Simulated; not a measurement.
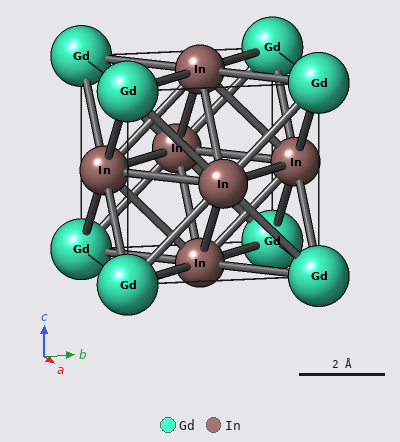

*The input geometry (ball-and-stick view of the cell of the calculation, seen slightly off an axis).*

## Single-point calculation of GdIn₃ (part 1 of 2)

System: GdIn₃ (Pm-3m, 4 atoms in the cell).
Method: DFT, PBE, PAW with the program's default frozen-core files, fully relativistic files with spin-orbit coupling.

The structure derives from a Materials Project entry. It belongs to a series of runs on one base structure; here: spin-orbit coupling, moments along 111, PAW files. Figures and captions count atoms from 1; the log counts them from 0 in places.

### Input file
```yaml
crystal:
  lattice:
    - [4.63934027, 0.0, 0.0]
    - [0.0, 4.63934027, 0.0]
    - [0.0, 0.0, 4.63934027]
  atoms:
    - { symbol: Gd, position: [0.0, 0.0, 0.0], spin: 7.0, spin_axis: [-0.57735027, -0.57735027, -0.57735027] }
    - { symbol: In, position: [0.5, 0.0, 0.5] }
    - { symbol: In, position: [0.0, 0.5, 0.5] }
    - { symbol: In, position: [0.5, 0.5, 0.0] }
magnetization:
  noncollinear: true
  spin_orbit: true
kpoints:
  mp_grid: { grid: [5, 5, 5] }
scf:
  occupations: { method: fermi_dirac, width: 0.1 }
  convergence: { dr2_threshold: 1.0e-09 }
  max_iter: 120
hamiltonian:
  xc: pbe
  pseudopotentials: { kind: paw_fr }
output:
  eigenvalues: false
  hubbard: { sites: [{ species: Gd, l: f }] }
  write_density: true
  write_potential: true
  elf: true
  volumetric_format: npy
```

Launch command:
```bash
dft run input.yaml --threads 2 --pin off --max-ram 6144MiB --backend cpu --events-out ev --progress --plain --runs-dir out
```

### What the program printed
```
settings of this run that can trade accuracy for cost: output.eigenvalues: false. Do not mix this run's numbers with those of runs without the same settings; the input reference describes each key
Gd: projections on atomic orbitals take those of the free atom [Kr 4d10] 4f7 5s2 5p6 5d1 6s2, of charge +0.00 (hamiltonian.pseudopotentials.projection_atoms); the dataset's partial waves leave at most 3.2e-4 of an orbital's norm unspanned inside its sphere
Engine: dft, aarch64-unknown-linux-gnu
Pseudopotentials: kind: paw_fr
Pseudopotential: Gd, paw_fr, valence charge 18, recommended cutoff 420 eV (normal), Gd.paw#standard-fr
Pseudopotential: In, paw_fr, valence charge 13, recommended cutoff 420 eV (normal), In.paw#standard-fr
Functional definition: PBE
  parameter kappa = 0.804
  parameter beta = 0.06672455060314922
  exchange = pbe_x(kappa = kappa, mu = beta*pi^2/3)
  correlation = pbe_c(beta = beta)
Crystal: 4 atoms, lattice volume = 99.855 Å³
Basis set: ecut = 420 eV, 1935 PW (Γ)
Bands: 70, of which v1, the nominal top of the filled ones, is band 57 counted from 1 (56 counted from 0)
Symmetry: 6 space group operations + 6 with time reversal
Magnetic group: BNS 166.101 (UNI 1331), of the structure as read, at distance tolerance 4.6e-5 Å
k-points: 19 of 125 (time reversal used)
Projection manifold: j_resolved (fully-relativistic pseudo-atomic orbitals)
Non-local potential: Gd, projectors of the file, l = 0: 3, l = 1: 4, l = 2: 4, l = 3: 6
Non-local potential: In, projectors of the file, l = 0: 2, l = 1: 4, l = 2: 4, l = 3: 4
PAW form: soft (Blöchl's): semilocal exchange-correlation on the pseudo side does not see the compensation charge
PAW one-centre angular grid: Gd, 590 points (default); XC on 64 Gauss nodes
PAW one-centre angular grid: In, 590 points (default); XC on 64 Gauss nodes
Initial density: superposition of atomic densities (chi_scale 0.1, normalization cell, long waves kept (reshape's long-wave potential 0.00 eV rms))
Starting moments: Σ|m| = 7 μB on 1 of 4 sites
Initial wavefunctions: pseudopotential atomic-orbital guess
Functional: x = pbe(κ = 0.804, μ = 0.2195149727645171), c = pbe(β = 0.06672455060314922)
SCF iter   1: F=—  HF=-26142.818044 eV  |F-HF|=—  |Δ(HF+E_count)|=         —  Δρ=1.49e-1  dr2=3.33e1  dr2_m=5.18e0  ethr=3.10e-3  |M|=5.94e0 ∫|m|=5.99e0 μB  |m|>n=0.0e0 m-floor=0.0e0 τ_xc=2.6e-14 mc-row=0.0e0  β_m=0.30  ⟨swp⟩=6.3  Hψ=5802  notcnv=0
preconditioner: auto → Kerker (q_TF=auto, 2.485 Å⁻¹)  [metal: Δε(μ)=0.007 eV  Ē_g=11.051 eV  σ=0.100 eV  W_gap=0.02  n_scr=26 (ndim 8)  ℏωp=27.6 eV  f_vac=0.000  D(μ)=10.21/eV (n_scr^D=146)]
spin=Noncollinear: Kerker preconditioning applied to the charge; magnetization (m_x, m_y, m_z) channels mix plain (no charge-response kernel on spin).
SCF iter   2: F=—  HF=-26147.533494 eV  |F-HF|=—  |Δ(HF+E_count)|=    4.72e0  Δρ=2.57e-1  dr2=6.03e1  dr2_m=2.25e0  ethr=3.10e-3  |M|=5.67e0 ∫|m|=5.75e0 μB  |m|>n=0.0e0 m-floor=0.0e0 τ_xc=1.6e-3 mc-row=0.0e0  β_m=0.30  ⟨swp⟩=7.4  Hψ=3995  notcnv=0  defer=3
SCF iter   3: F=—  HF=-26142.476611 eV  |F-HF|=—  |Δ(HF+E_count)|=    5.06e0  Δρ=1.27e-1  dr2=1.39e0  dr2_m=1.11e1  ethr=3.10e-3  |M|=6.98e0 ∫|m|=7.17e0 μB  |m|>n=0.0e0 m-floor=0.0e0 τ_xc=1.5e-3 mc-row=0.0e0  β_m=1.00  ⟨swp⟩=4.2  Hψ=3514  notcnv=0  defer=2
SCF iter   4: F=—  HF=-26142.032886 eV  |F-HF|=—  |Δ(HF+E_count)|=   4.44e-1  Δρ=1.79e-1  dr2=3.50e1  dr2_m=5.06e0  ethr=2.44e-3  |M|=5.15e0 ∫|m|=5.18e0 μB  |m|>n=0.0e0 m-floor=0.0e0 τ_xc=1.1e-3 mc-row=0.0e0  β_m=0.30  ⟨swp⟩=3.7  Hψ=3515  notcnv=0
SCF iter   5: F=—  HF=-26142.462959 eV  |F-HF|=—  |Δ(HF+E_count)|=   4.30e-1  Δρ=5.38e-2  dr2=1.42e0  dr2_m=1.99e0  ethr=2.44e-3  |M|=6.96e0 ∫|m|=7.13e0 μB  |m|>n=0.0e0 m-floor=0.0e0 τ_xc=1.3e-3 mc-row=0.0e0  β_m=1.00  ⟨swp⟩=4.5  Hψ=3137  notcnv=0  defer=2
SCF iter   6: F=—  HF=-26142.342517 eV  |F-HF|=—  |Δ(HF+E_count)|=   1.20e-1  Δρ=3.95e-2  dr2=1.74e0  dr2_m=6.11e-3  ethr=2.44e-3  |M|=6.98e0 ∫|m|=7.16e0 μB  |m|>n=0.0e0 m-floor=0.0e0 τ_xc=9.5e-4 mc-row=0.0e0  β_m=1.00  ⟨swp⟩=3.5  Hψ=2999  notcnv=0
SCF iter   7: F=—  HF=-26142.965196 eV  |F-HF|=—  |Δ(HF+E_count)|=   6.23e-1  Δρ=3.37e-2  dr2=1.30e0  dr2_m=1.46e-3  ethr=2.44e-3  |M|=6.99e0 ∫|m|=7.17e0 μB  |m|>n=0.0e0 m-floor=0.0e0 τ_xc=5.6e-4 mc-row=0.0e0  β_m=0.30  ⟨swp⟩=2.4  Hψ=1548  notcnv=0
Mixer restart at iter 7: flushing history
spin-set hold released at iteration 7 (site moments contracting): the magnetisation degrees of freedom join the quasi-Newton model from the next iteration; the mixer history was flushed
SCF iter   8: F=—  HF=-26143.103367 eV  |F-HF|=—  |Δ(HF+E_count)|=   1.38e-1  Δρ=1.14e-2  dr2=1.86e-1  dr2_m=2.02e-3  ethr=2.28e-3  |M|=6.94e0 ∫|m|=7.13e0 μB  |m|>n=0.0e0 m-floor=0.0e0 τ_xc=4.3e-4 mc-row=0.0e0  β_m=0.58  ⟨swp⟩=3.3  Hψ=3066  notcnv=0
SCF iter   9: F=—  HF=-26143.622992 eV  |F-HF|=—  |Δ(HF+E_count)|=   5.20e-1  Δρ=2.02e-2  dr2=4.47e-1  dr2_m=9.58e-4  ethr=3.26e-4  |M|=6.98e0 ∫|m|=7.18e0 μB  |m|>n=0.0e0 m-floor=0.0e0 τ_xc=4.1e-4 mc-row=0.0e0  β_m=0.51  ⟨swp⟩=4.1  Hψ=3098  notcnv=0
SCF iter  10: F=—  HF=-26143.462526 eV  |F-HF|=—  |Δ(HF+E_count)|=   1.60e-1  Δρ=1.41e-3  dr2=1.76e-3  dr2_m=1.37e-3  ethr=3.26e-4  |M|=6.90e0 ∫|m|=7.12e0 μB  |m|>n=0.0e0 m-floor=0.0e0 τ_xc=4.0e-4 mc-row=0.0e0  β_m=0.74  ⟨swp⟩=4.5  Hψ=3270  notcnv=0
SCF iter  11: F=—  HF=-26143.464695 eV  |F-HF|=—  |Δ(HF+E_count)|=   2.17e-3  Δρ=1.34e-3  dr2=1.64e-3  dr2_m=5.60e-4  ethr=3.10e-6  |M|=6.89e0 ∫|m|=7.10e0 μB  |m|>n=0.0e0 m-floor=0.0e0 τ_xc=4.3e-4 mc-row=0.0e0  β_m=0.87  ⟨swp⟩=2.9  Hψ=2834  notcnv=0
SCF iter  12: F=—  HF=-26143.465086 eV  |F-HF|=—  |Δ(HF+E_count)|=   3.91e-4  Δρ=3.13e-4  dr2=1.75e-4  dr2_m=2.74e-6  ethr=2.87e-6  |M|=6.89e0 ∫|m|=7.11e0 μB  |m|>n=0.0e0 m-floor=0.0e0 τ_xc=4.5e-4 mc-row=0.0e0  β_m=0.94  ⟨swp⟩=2.0  Hψ=2572  notcnv=0
SCF iter  13: F=—  HF=-26143.465061 eV  |F-HF|=—  |Δ(HF+E_count)|=   2.47e-5  Δρ=2.93e-4  dr2=1.06e-4  dr2_m=1.84e-5  ethr=3.07e-7  |M|=6.89e0 ∫|m|=7.10e0 μB  |m|>n=0.0e0 m-floor=0.0e0 τ_xc=4.6e-4 mc-row=0.0e0  β_m=0.92  ⟨swp⟩=2.0  Hψ=2506  notcnv=0
SCF iter  14: F=—  HF=-26143.465046 eV  |F-HF|=—  |Δ(HF+E_count)|=   1.56e-5  Δρ=5.18e-5  dr2=5.53e-6  dr2_m=3.28e-7  ethr=1.86e-7  |M|=6.89e0 ∫|m|=7.11e0 μB  |m|>n=0.0e0 m-floor=0.0e0 τ_xc=4.6e-4 mc-row=0.0e0  β_m=0.96  ⟨swp⟩=2.0  Hψ=1506  notcnv=0
SCF iter  15: F=—  HF=-26143.465050 eV  |F-HF|=—  |Δ(HF+E_count)|=   4.08e-6  Δρ=5.09e-5  dr2=4.31e-6  dr2_m=7.95e-7  ethr=9.71e-9  |M|=6.89e0 ∫|m|=7.11e0 μB  |m|>n=0.0e0 m-floor=0.0e0 τ_xc=4.6e-4 mc-row=0.0e0  β_m=0.98  ⟨swp⟩=2.0  Hψ=1682  notcnv=0
SCF iter  16: F=—  HF=-26143.465133 eV  |F-HF|=—  |Δ(HF+E_count)|=   8.35e-5  Δρ=3.68e-5  dr2=1.72e-6  dr2_m=3.66e-7  ethr=7.57e-9  |M|=6.89e0 ∫|m|=7.11e0 μB  |m|>n=0.0e0 m-floor=0.0e0 τ_xc=4.7e-4 mc-row=0.0e0  β_m=0.93  ⟨swp⟩=1.2  Hψ=1334  notcnv=0
SCF iter  17: F=—  HF=-26143.465133 eV  |F-HF|=—  |Δ(HF+E_count)|=   2.34e-7  Δρ=6.97e-6  dr2=5.12e-8  dr2_m=1.04e-8  ethr=3.02e-9  |M|=6.89e0 ∫|m|=7.11e0 μB  |m|>n=0.0e0 m-floor=0.0e0 τ_xc=4.7e-4 mc-row=0.0e0  β_m=0.92  ⟨swp⟩=2.0  Hψ=1577  notcnv=0
SCF iter  18: F=-26143.465133 eV  HF=-26143.465133 eV  |F-HF|=4.73e-11  |Δ(HF+E_count)|=   5.03e-9  Δρ=4.39e-7  dr2=2.23e-10  dr2_m=2.05e-12  ethr=1.75e-12  |M|=6.89e0 ∫|m|=7.11e0 μB  |m|>n=0.0e0 m-floor=0.0e0 τ_xc=4.7e-4 mc-row=0.0e0  ⟨swp⟩=3.0  Hψ=5044  notcnv=0
SCF 1 converged in 18 iterations: F = -26143.465133 eV  dr2 = 2.23e-10
  greatest PAW one-centre occupation: 0.988 electrons in one spin orbital (limit 2), on the Gd atom at site 0 (counted from 0), in its partial waves of l = 0
```

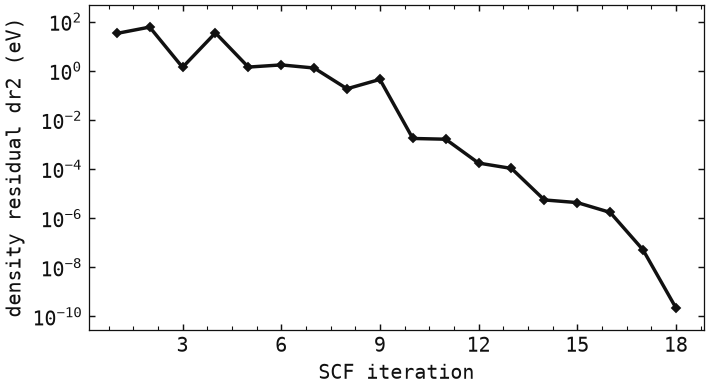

*Convergence of the self-consistent field: density residual dr2 against the SCF iteration.*

The residual falls unevenly and jumps up by a factor of two or more 2 times on the way down.

```
SCF converged after 18 iterations
Magnetization: |M| = 6.8891 μB,  M = (-3.9774, -3.9774, -3.9774) μB
Absolute magnetization: 7.1033 μB (∫|m|, with the PAW one-centre terms)
  site 0: m = (-3.9957, -3.9957, -3.9957) μB, |m| = 6.9208 μB  (R = 1.35 Å)
  site 1: m = (+0.0147, +0.0146, +0.0147) μB, |m| = 0.0254 μB  (R = 1.35 Å)
  site 2: m = (+0.0146, +0.0147, +0.0147) μB, |m| = 0.0254 μB  (R = 1.35 Å)
  site 3: m = (+0.0147, +0.0147, +0.0146) μB, |m| = 0.0254 μB  (R = 1.35 Å)
Free energy (F): -26143.465133 eV
Harris-Foulkes:  -26143.465133 eV  (|F-HF|=4.73e-11)
Internal energy: -26143.378269 eV  (E = F + TS)
E sigma→0 (E₀):  -26143.421701 eV
Entropy (-TS):   -0.086864 eV (-21.716 meV/atom)
Fermi energy:    12.232540 eV
--- Per-component energies (eV) ---
  E_band       = -17.850986
  E_kinetic    = 1131.993818
  E_local      = -5045.385854  (includes V_loc(G=0)·N_el)
  E_nonlocal   = 1388.432693
  E_hartree    = 2034.718462
  E_xc         = -881.964783
  E_vxc        = -554.328193  (∫ρ·V_xc dr)
  E_paw        = -18926.178367  (= ΣΔE_a)
  E_vpaw       = -1007.999539  (= ΣTr[D̂ρ^β])
  E_aug_tail   = 0.000079  (compensation charges beyond the density's cutoff)
  E_ewald      = -5844.994317
  E_smearing   = -0.086864  (= −TS)
  E_closure    = 0.000000  (closes the sum)
  Σ components = -26143.465133   (vs F -26143.465133, Δ=0.00e0)
--- Occupation matrices: 1 shell (Löwdin-built; ε = 2.00e-2, provisional) ---
  Gd0 f_4F: site group Oh (m-3m)
  Gd0 f_4F spinor Tr n = 7.1457  λ = 0.010 0.012 0.016 0.016 0.027 0.029 0.042 0.998 0.998 0.998 0.999 1.000 1.000 1.000  [7× xyz 0.14 (T2u 0.43) G3/2u(0.56) | 7× z3 0.14 (T1u 0.43) G3/2u(0.58)]
  Tr n, λ and their labels are of the run-group-symmetrised matrices; stabiliser: 12 of 96 elements of G0×{1,Θ} (closed), max defect 4.0e-15 at τ = 4.2e-3
settings of this run that can trade accuracy for cost: output.eigenvalues: false. Do not mix this run's numbers with those of runs without the same settings; the input reference describes each key
```

Timing: the run behind this (4 atoms in its input) took 50 s on 2 threads of Arm Neoverse V1, with a peak memory of 0.81 GiB. The host was shared, and the program was a development build.
